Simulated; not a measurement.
The site moment computed for Mn3ZnN, space group Pm-3m.

Computed with an electronic-structure code: PBE; plane-wave spin-polarised DFT, collinear, PAW, self-consistent single point; PAW set soft_1. Settings: cutoff 420 eV, 4×8×8 k-mesh, Fermi-Dirac occupations, smearing width 0.05 eV, search for lower states off, initial order antiferro q=(1/2,1/2,1/2) +-+-+-, supercell matrix ([2, 0, 0], [1, 1, 0], [1, 0, 1]), start orbitals atoms, PAW set soft 1, starting moments 3.5 -3.5 3.5 -3.5 3.5 -3.5 0 0 0 0 μB. Functional: PBE. The state is antiferromagnetic and need not be the lowest. The cell is a database entry; whether it is the phase that this substance takes at low temperature was not checked, so the results belong to this structure alone. The program's own search for lower states was off in the run that this rests on.

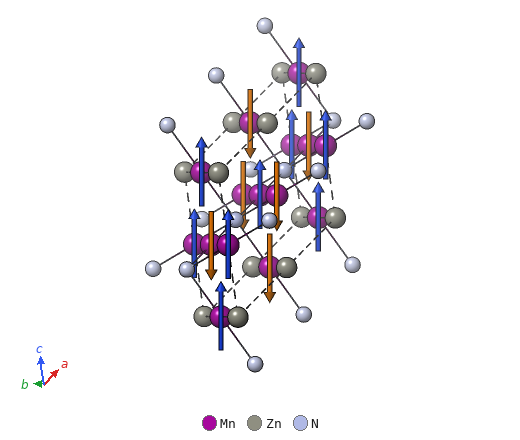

Site moment as arrows, the longest 2.08 μB. Up and down stand for the sign. Arrows give size and sign along the axis of quantisation, drawn up and down the page. The two directions have two colours. Some periodic images of atoms are drawn too.

Q: Read off the main features.

Opposed moments of equal size cancel, so the cell has no net moment. Symmetry leaves 3 kinds of site among the 10 atoms, and equivalent atoms carry values of equal size. Of the site moment by atom, the largest in size is 2.08 μB, on Mn1.

Site moment by atom:

| atom | site moment (μB) |
| --- | --- |
| Mn1 | 2.08 |
| Mn2 | -2.08 |
| Mn3 | 2.08 |
| Mn4 | -2.08 |
| Mn5 | 2.08 |
| Mn6 | -2.08 |
| Zn7 | 0.00 |
| Zn8 | 0.00 |
| N9 | 0.00 |
| N10 | 0.00 |

The run (SCF, PBE, spin-polarised, Mn3ZnN, 10 atoms, k-mesh 4×8×8, cutoff 420 eV) took 7.2 s on 4 threads of Arm Neoverse V2, shared host.

[Hosts, paths, dates, database ids (printed as entryN), source tags and the programs' standing remarks are cut or masked in the printed files.]

[Where a cell is said to come from a database of computed structures, the database is the Materials Project.]
